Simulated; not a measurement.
**Single-point calculation of C4H2F2Hf**

C4H2F2Hf, computed with RKS PBE/def2-TZVPD.

Some settings of this run were made unusual or wrong on purpose. The geometry was changed on purpose from one at this level: PBE0-D4/def2-TZVP.

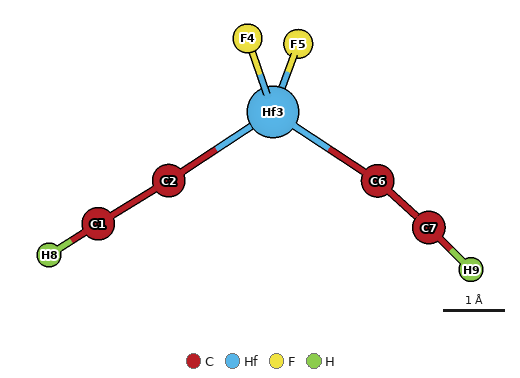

**Figure 1.** The structure (ball-and-stick view, seen at a tilt; atoms are numbered from 1 in the order of the input). Sticks mark near contacts.

Input file
```yaml
crystal:
  periodic: [false, false, false]
  atoms:
    - {symbol: C, position_ang: [-0.227652, -2.811604, -1.105947]}
    - {symbol: C, position_ang: [-0.468535, -1.546402, -0.611700]}
    - {symbol: Hf, position_ang: [-0.767075, 0.302252, 0.413762]}
    - {symbol: F, position_ang: [-1.245944, -0.055782, 2.336514]}
    - {symbol: F, position_ang: [-2.245864, 1.158887, -0.301651]}
    - {symbol: C, position_ang: [0.808959, 1.679526, 0.205651]}
    - {symbol: C, position_ang: [1.858825, 2.274733, 0.195493]}
    - {symbol: H, position_ang: [-0.061780, -3.693581, -1.494919]}
    - {symbol: H, position_ang: [2.722777, 2.767544, 0.054471]}
basis:
  gaussian: {orbitals: def2-TZVPD, final_grid: {core_spheres: 1, valence_spheres: 1, degree: 5}}
hamiltonian: {xc: {name: PBE}}
```

Hardware: 8 threads of Arm Neoverse V2, 23 GiB of memory available, shared host.

Launched with:
```bash
dft run in.yaml --threads 8 --pin off --events-out ev --progress --plain --max-ram 18278MiB
```

What the program printed
```
Functional definition: PBE
  name "PBE"
  cite "Perdew, Burke & Ernzerhof, Phys. Rev. Lett. 77, 3865 (1996) doi:10.1103/PhysRevLett.77.3865"
  parent pbe
  parameter kappa = 0.804
  parameter beta = 0.06672455060314922
  exchange = pbe_x(kappa = kappa, mu = beta*pi^2/3)
  correlation = pbe_c(beta = beta)
1559 factors; their error is unknown
mean field evaluation 1: about -10898.7187 eV, gradient 8.8e1 eV
mean field evaluation 2: about -10763.0466 eV, gradient 2.7e2 eV
mean field evaluation 4: about -10902.7782 eV, gradient 6.8e1 eV
mean field evaluation 8: about -10915.3858 eV, gradient 2.1e0 eV
mean field evaluation 16: about -10904.1296 eV, gradient 2.1e1 eV
a density is far from that of the atoms, so the factors are made again for it
2114 factors; integrals over basis functions are off by at most 7.6e-4 eV
mean field -10905.72181797 eV, -400.7778846466 hartree, gradient 3.8e-5 eV, S^2 0.000000; 0 other end points of the search recorded, 0 dependent functions left out
reference -10905.72200904 eV, -400.7778916682 hartree; 28, 28 occupied and 261, 261 virtual orbitals, 2114 factors
Total energy: -10905.72200904 eV, -400.7778916682 hartree
```

Outcome

| quantity | value |
| --- | --- |
| outcome | converged |
| total energy | −10905.7220 eV |
| SCF solution under orbital rotations | stable |
| wall time | 4.5 s (CPU time 31 s) |
| peak memory | 0.94 GiB |

What went wrong

This input holds a deliberate fault: grid. The run converged all the same; its numbers are those of the faulty input and shouldn't be used.
